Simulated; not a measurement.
## C2H2BBr: single-point calculation

The run: single-point calculation of C2H2BBr. Method and program: RKS wB97M-V/def2-TZVPP.

The geometry is a minimum found at another level. The geometry comes from this level: PBE0-D4/def2-TZVP.

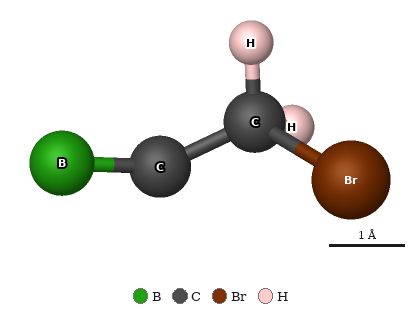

**Figure 1.** The structure as given in the input (ball-and-stick view, seen at a tilt). Bond lengths as drawn: Br–C 1.98 Å, B–C 1.41 Å, C–C 1.41 Å and C–H 1.09 to 1.10 Å.

Input
```yaml
crystal:
  periodic: [false, false, false]
  atoms:
    - {symbol: B, position_ang: [0.009450, -2.244960, 0.454817]}
    - {symbol: C, position_ang: [-0.102906, -0.849842, 0.606967]}
    - {symbol: C, position_ang: [0.127007, 0.389978, -0.027690]}
    - {symbol: Br, position_ang: [-1.374882, 1.191756, -1.043439]}
    - {symbol: H, position_ang: [0.971209, 0.368080, -0.722690]}
    - {symbol: H, position_ang: [0.370111, 1.144997, 0.732034]}
basis:
  gaussian: {orbitals: def2-TZVPP}
hamiltonian: {xc: {name: wB97M-V}}
```

Launched with:
```bash
dft run in.yaml --threads 2 --pin off --events-out ev --progress --plain --max-ram 4352MiB
```

Output
```
Functional definition: wB97M-V
  name "wB97M-V"
  cite "Mardirossian & Head-Gordon, J. Chem. Phys. 144, 214110 (2016) doi:10.1063/1.4952647"
  cite "Becke, J. Chem. Phys. 107, 8554 (1997) doi:10.1063/1.475007"
  cite "Vydrov & Van Voorhis, J. Chem. Phys. 133, 244103 (2010) doi:10.1063/1.3521275"
  # Of w^i u^j: cxij and so on, Table III.
  parameter omega = 0.3/bohr
  parameter cx = 0.15
  parameter cx01 = 1.007
  parameter cx10 = 0.259
  parameter css00 = 0.443
  parameter css04 = -1.437
  parameter css10 = -4.535
  parameter css20 = -3.390
  parameter css43 = 4.278
  parameter cos00 = 1.000
  parameter cos10 = 1.358
  parameter cos20 = 2.924
  parameter cos21 = -8.812
  parameter cos60 = -1.390
  parameter cos61 = 9.142
  parameter b = 6.0
  parameter c = 0.01
  gx(w, u) = 1 - cx + cx01*u + cx10*w
  gss(w, u) = css00 + css04*u^4 + css10*w + css20*w^2 + css43*w^4*u^3
  gos(w, u) = cos00 + cos10*w + (cos20 + cos21*u)*w^2 + (cos60 + cos61*u)*w^6
  exchange = spin_sum(e_x_unif_sr(omega)*gx(b97_w, b97_u_x)) + cx*exact_x_sr(omega) + exact_x_lr(omega)
  correlation = spin_sum(e_c_pw_mod_same_spin*gss(b97_w, b97_u_same))
      + integral(e_c_pw_mod_opposite_spin*gos(b97_w_opposite, b97_u_opposite)) + vv10(b, c)
1055 factors; their error is unknown
217 factors; integrals over basis functions are off by at most 3.5e-5 eV
mean field evaluation 1: about -72811.8068 eV, gradient 4.6e1 eV
mean field evaluation 2: about -72803.9363 eV, gradient 7.1e1 eV
mean field evaluation 4: about -72817.8090 eV, gradient 3.1e0 eV
mean field evaluation 8: about -72817.9115 eV, gradient 2.8e-1 eV
mean field evaluation 16: about -72818.1577 eV, gradient 1.1e-2 eV
mean field evaluation 32: about -72818.1578 eV, gradient 6.4e-5 eV
mean field -72818.15776781 eV, -2676.0179400469 hartree, gradient 9.7e-6 eV, S^2 0.000000; 2 other end points of the search recorded, 0 dependent functions left out
reference -72818.15781087 eV, -2676.0179416293 hartree; 27, 27 occupied and 142, 142 virtual orbitals, 1055 factors
Total energy: -72818.15781087 eV, -2676.0179416293 hartree
```

Results in brief

- outcome: converged
- total energy: −72818.1578 eV
- SCF solution under orbital rotations: stable
- hardware: 2 threads of AMD EPYC, 23 GiB of memory available, shared host
- wall time: 19 s (CPU time 36 s)
- peak memory: 0.6 GiB
